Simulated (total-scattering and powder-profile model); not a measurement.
# What X-rays and neutrons weigh differently in EuZnGe

EuZnGe in the hexagonal space group P6̄m2, a = 4.296 Å and c = 4.463 Å (computed by DFT). Both functions were computed from this structure, cut at Q = 30 Å⁻¹.

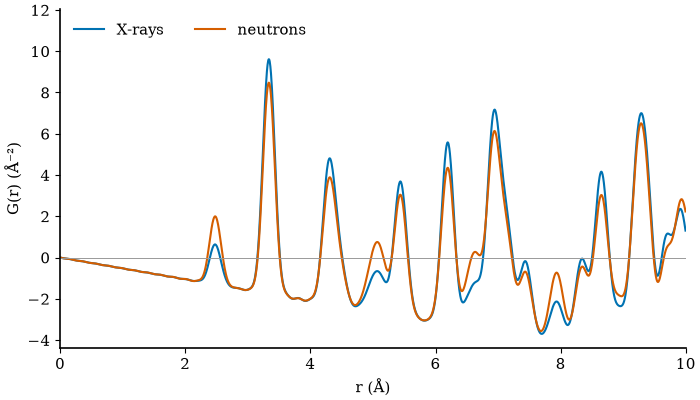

Every pair of atoms contributes at the same distance to both curves, but not with the same weight, since it counts by the product of what both atoms scatter. Eu–Eu pairs, nearest at 4.30 Å, have a weight of 2.29 with X-rays and 1.06 with neutrons (1 would be a pair of average scatterers). X-rays weigh atoms by their electrons (Eu 63, Ge 32 and Zn 30), neutrons by nuclear scattering lengths (Eu 7.2 fm, Ge 8.2 fm and Zn 5.7 fm). Whether EuZnGe takes this structure at room conditions isn't tested here.
